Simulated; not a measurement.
# The vacancy V_Se in ZnSe (F-43m) at charge +2, part 2 of 2

How does the lattice of ZnSe (F-43m) respond to V_Se at charge +2, and which states lie at the filling edge? The model is a cell of 54 host atoms with 1 Se taken out.

Plane-wave PAW DFT, r2SCAN; relaxation and single points of a defect supercell at fixed charge in a uniform background.

So far: The starting structure; Relaxing the atoms, r2SCAN.

### Step 3. Single point on the relaxed structure

Level of this step: plane-wave PAW DFT, r2SCAN; single point of a charged defect supercell on the structure relaxed with r2SCAN; PAW set soft_1.

The relaxed structure is kept and the sampling changed to a 2×2×2 shifted mesh. This run also reports how far each state near the gap is spread.

The sampling is now a 2×2×2 shifted mesh.

Input file qp2.point/input.yaml:

```yaml
crystal:
  checkpoint: "../qp2.relax.run"
  host: checkpoint
total_charge: 2
basis:
  ecutwfc: 500
  xc_grid: 2
hamiltonian:
  xc: r2scan
  pseudopotentials: { kind: paw, paw: { folder: soft_1 } }
kpoints:
  mp_grid: { grid: [2, 2, 2], shift: [0.5, 0.5, 0.5] }
scf:
  occupations: { method: fermi_dirac, width: 0.01 }
  max_iter: 100
output:
  forces: true
  eigenvalues: true
  charged_corrections:
    epsilon: 7.48
    static_epsilon: 10.54
    defect_position: [0.416667, 0.416667, 0.416667]
  eigenstates: { localisation: true }
  populations: true
  band_densities: [{ bands: [v1, v1] }, { bands: [c1, c1] }]
  write_density: true
  write_potential: true
  volumetric_format: npy
  elf: true
checkpoint:
  read: "../qp2.relax.run"
  write: "../qp2.point.run"
  compress: false
  write_wavefunctions: false
  write_every: 100000
```

Started as:

```console
dft run input.yaml --threads 6 --pin off --max-ram 37683MiB --backend cuda --events-out ev --progress --plain --runs-dir out
```

Numbers of over 12 decimals in the logs are rounded to 6 here.

Output:

```text
[...]
crystal.checkpoint: the structure is that of <dir>, a `relax` run, at its step 5: its result, under r2scan at a charge of 2 e; 53 atoms read, 0 with a starting moment; crystal.structure_sha256 for this input is
[...]
GPU FFT provider: cuFFT
GPU libraries: cuBLAS 13.8.2, cuFFT 12.4.0, cuSOLVER 12.3.4
Crystal: 53 atoms, lattice volume = 1227.092 Å³
Basis set: ecut = 500 eV, 30923 PW (Γ), exchange–correlation on 180×180×180 points (8 copies of the dense FFT grid, shifted against one another)
Bands: 443, of which v1, the nominal top of the filled ones, is band 369 counted from 1 (368 counted from 0)
Symmetry: 1 space group operations
[...]
k-points: 4 of 8 (time reversal used)
[...]
Stability of the state it starts from, as read at its close in the unpolarized treatment: not read negative (Ritz values of 1 − χ₀K, real part plus size of imaginary part, from 0.98 to 1.0, by its mixing steps under no symmetry)
[...]
GPU buffer pool allocated for 729000 grid points (all kernels)
[...]
SCF iter   9: F=-232281.599977 eV  HF=-232281.599977 eV  |F-HF|=8.26e-8  |Δ(HF+E_count)|=   8.12e-9  Δρ=1.55e-6  dr2=6.33e-8  dr2_τ=3.88e-10  ethr=1.36e-11  ⟨swp⟩=10.8  Hψ=17331  notcnv=0
SCF 1 converged in 9 iterations: F = -232281.599977 eV  dr2 = 6.33e-8
[...]
SCF converged after 9 iterations
Free energy (F): -232281.599977 eV
[...]
Internal energy: -232281.599977 eV  (E = F + TS)
E sigma→0 (E₀):  -232281.599977 eV
Fermi energy:    7.061675 eV
[...]
--- Forces (eV/Å), atoms counted from 1 ---
  atom   1  Zn    -0.02048686    -0.02367239    -0.01700105
  atom   2  Se     0.02143828     0.02518556     0.01689203
  [... 13 atoms left out ...]
  atom  16  Se     0.04496571     0.02814408    -0.03902382
  [... 7 atoms left out ...]
  atom  24  Se    -0.03562266     0.04966227     0.02906245
  [... 1 atom left out ...]
  atom  26  Se    -0.00023774     0.00617520     0.06625636
  atom  27  Zn    -0.00940539    -0.00567478    -0.00875268
  atom  28  Zn     0.00222531     0.00258503    -0.01799569
  [... 2 atoms left out ...]
  atom  31  Se    -0.03732937     0.02778540     0.03304446
  atom  32  Zn    -0.00425606    -0.02302733     0.00418278
  [... 6 atoms left out ...]
  atom  39  Se     0.03064775     0.05073595    -0.03657399
  [... 3 atoms left out ...]
  atom  43  Se     0.02508918    -0.03678153     0.04812987
  atom  44  Zn    -0.01514446     0.00197242     0.00195592
  [... 9 atoms left out ...]
  max |Σ_I F_I| component: 2.41e-4 eV/Å
--- Charged-cell corrections in eV (Makov–Payne, q = +2.000 e, ε = 7.480 of the electrons, 10.540 with the ions) ---
[...]
E_corr1          = +1.038710  (monopole, q²α_M/2εL)
  F Makov-Payne    = n/a  (the rows are of the electrons' constant alone; dft place-levels tells what screens the charge)
[...]
--- Band table (eV) ---
[...]
[... further k-points left out ...]
--- Löwdin populations: 53 sites ---
  site symbol       q [e]
     0     Zn     10.6970
     1     Se     17.0944
  [... 13 atoms left out ...]
    15     Se     17.0794
  [... 7 atoms left out ...]
    23     Se     17.0795
  [... 1 atom left out ...]
    25     Se     17.0798
    26     Zn     10.7393
    27     Zn     10.7407
  [... 2 atoms left out ...]
    30     Se     17.0794
    31     Zn     10.7407
  [... 6 atoms left out ...]
    38     Se     17.0795
  [... 3 atoms left out ...]
    42     Se     17.0795
    43     Zn     10.7405
  [... 9 atoms left out ...]
  spilling = 0.006460 (of n_electrons = 738.000000)
--- Band densities, each state counted as filled ---
  window                                       electrons  max residual (eV)  cut levels
  bands: [v1, v1]                               2.000000             1.7e-9           1
  bands: [c1, c1]                               2.000000             5.0e-4           0
```

Wall time 13 s (1 × NVIDIA H100 80GB HBM3 with 6 threads of AMD EPYC 7R13 (Zen 3), shared host); peak memory 2.9 GiB; 50 s of CPU time.

The column dr2 measures how far the density is from self-consistency, as an energy; F and HF (Harris–Foulkes) agree once it is small.

Under r2SCAN at a 2×2×2 shifted mesh the largest force component on this structure is 0.07 eV/Å.

States next to the filling edge at the first k-point, on the run's own zero (eigenstates.tsv). The participation number counts the atoms that a state is spread over, of 53; bands count from 0.

| spin | band | energy (eV) | occupation | participation | largest share on | share |
| --- | --- | --- | --- | --- | --- | --- |
| both | 363 | 5.319 | 2.00 | 34.1 | Se2 | 0.06 |
| both | 364 | 5.330 | 2.00 | 36.5 | Se39 | 0.04 |
| both | 365 | 5.487 | 2.00 | 39.9 | Se6 | 0.04 |
| both | 366 | 5.488 | 2.00 | 39.9 | Se14 | 0.04 |
| both | 367 | 5.892 | 2.00 | 35.0 | Se41 | 0.05 |
| both | 368 | 5.893 | 2.00 | 34.9 | Se8 | 0.05 |
| both | 369 | 8.224 | 0.00 | 33.5 | Zn27 | 0.07 |
| both | 370 | 8.679 | 0.00 | 21.3 | Zn32 | 0.10 |
| both | 371 | 9.125 | 0.00 | 33.7 | Zn27 | 0.10 |
| both | 372 | 9.258 | 0.00 | 35.7 | Zn17 | 0.05 |
| both | 373 | 9.418 | 0.00 | 31.9 | Zn32 | 0.08 |

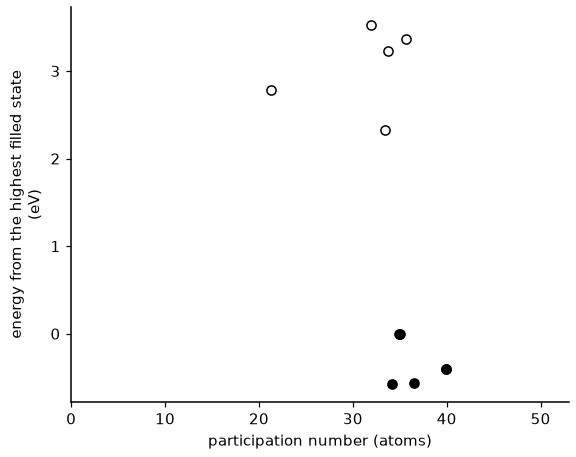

States next to the filling edge at the first k-point: energy against spread. Filled marks are occupied, open marks empty.

Under r2SCAN at the first k-point of a 2×2×2 shifted mesh, the highest filled state is spread over 35 of 53 atoms, and the lowest empty one, 2.33 eV above it, is spread over 33 of 53 atoms.

Valence electrons by atom (Löwdin), nearest atoms first, with the excess over far atoms of the same element, which can also hold differences between inequivalent host sites (the log counts sites from 0):

| atom | distance from the centre (Å) | electrons | excess |
| --- | --- | --- | --- |
| Zn44 | 3.03 | 10.741 | 0.038 |
| Zn32 | 3.03 | 10.741 | 0.038 |
| Zn27 | 3.03 | 10.739 | 0.037 |
| Zn28 | 3.04 | 10.741 | 0.038 |
| Se43 | 4.01 | 17.080 | -0.009 |
| Se31 | 4.02 | 17.079 | -0.009 |
| Se39 | 4.02 | 17.079 | -0.009 |
| Se26 | 4.02 | 17.080 | -0.008 |

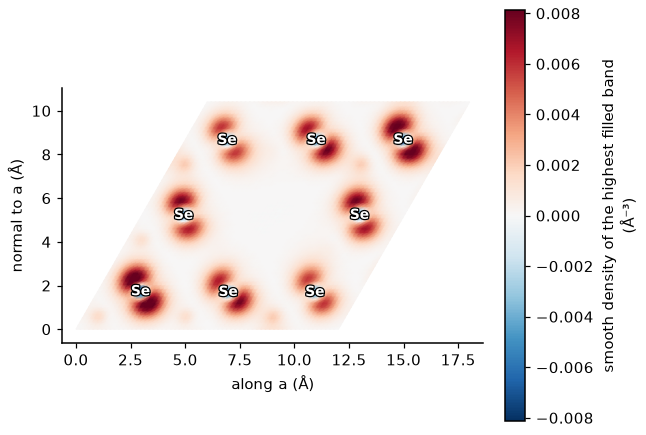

Smooth density of the highest filled band in the ac plane at fractional y = 0.417, through the centre, with atoms of Se within 0.45 Å of it.

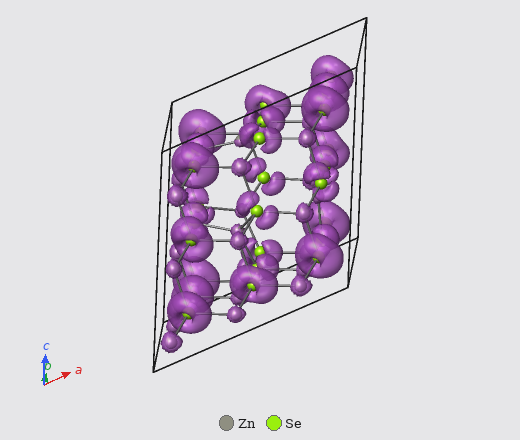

Surfaces of smooth density of the highest filled band = ±0.0059 Å⁻³, which hold about 50 % of the integral of its size. The two colours are the two signs.

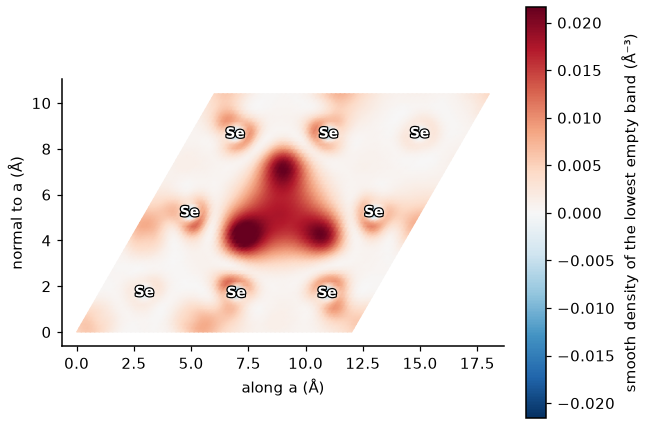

Smooth density of the lowest empty band in the ac plane at fractional y = 0.417, through the centre, with atoms of Se within 0.45 Å of it.

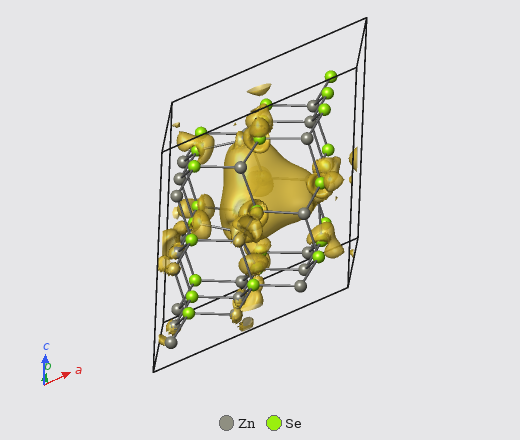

Surfaces of smooth density of the lowest empty band = ±0.0055 Å⁻³, which hold about 50 % of the integral of its size. The two colours are the two signs.

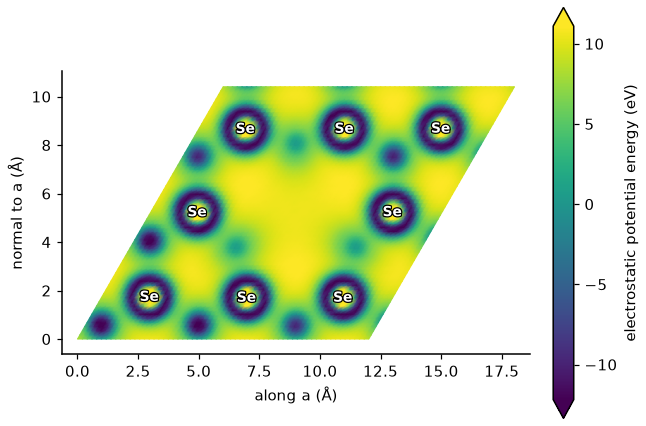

Electrostatic potential energy in the ac plane at fractional y = 0.417, through the centre, with atoms of Se within 0.45 Å of it. With pseudopotentials it is smooth inside the atoms' cores, unlike the true potential.

From the caveats of place-levels on the r2SCAN run of this state at a 2×2×2 shifted mesh, each cut to its opening words:

- charge +2: it parts from the run that its charge is read beside by 2 carriers, of which the mean alone is read, by its potential at epsilon 7.48, taken for that of held [...]
- charge +2: its alignment with the host at atomic sites is doubtful: the mean over the far sites moves by -0.0816 eV from their farther parts to their nearer, more than [...]

### Step 4. Results

```
charge                                                                 : +2
total moment                                                           : none, the run has no spin polarisation
energy gained in the first finished relaxation of this state as set up : 2.47 eV, from the randomly displaced start
largest displacement from the ideal sites                              : 0.58 Å
atoms nearest to the centre                                            : Zn 3.03, Zn 3.03, Zn 3.03, Zn 3.04, Se 4.01, Se 4.02, Se 4.02, Se 4.02, Se 4.02, Se 4.02, Se 4.02, Se 4.02, Se 4.03, Se 4.03 Å
correction by place-levels, image charge and alignment (r2SCAN)        : 0.15 eV
highest filled state at the first k-point                              : spread over 35 of 53 atoms
lowest empty state at the first k-point                                : 2.33 eV above it, spread over 33 of 53 atoms
```

At charge +2 the cell relaxes by 2.47 eV from its start (a figure that depends in part on that start) in its first finished relaxation; after the last one (r2SCAN) atoms stand up to 0.58 Å from the ideal sites; at the first k-point the highest filled state is spread over 35 of 53 atoms and the lowest empty one lies 2.33 eV above it. place-levels (r2SCAN) holds charge +2 at 0 μB, and puts (+2/+1) at 1.53 eV (no change of the lowest state) above the valence top, with a gap of 1.86 eV. The energy fell by 2.469 eV from the randomly displaced start; against the sites as typed, Zn44 ends farthest off, by 0.58 Å, once the mean shift is taken out. Against a neutral run at the same places, place-levels reads the difference in charge as narrow (1.48 Å where it is widest against the cell, wide from 1.70 Å); the carrier so read can be that of either run. Limits: r2SCAN makes the gap too small and tends to spread out bound carriers.

[Logs are printed without paths, hosts, clocks, repeated set-up lines and the standing remarks that a program may print on its own settings, such as how far it seeks lower states.]

[Hosts, paths, dates, database ids (printed as entryN), source tags and the programs' standing remarks are cut or masked in the printed files.]

[A defect's name tells the site on which it was built; relaxed atoms can leave that site.]

[For some hosts the program warned that the k-mesh of the response run may be too coarse for force constants and the static dielectric constant; such warnings are not shown here.]
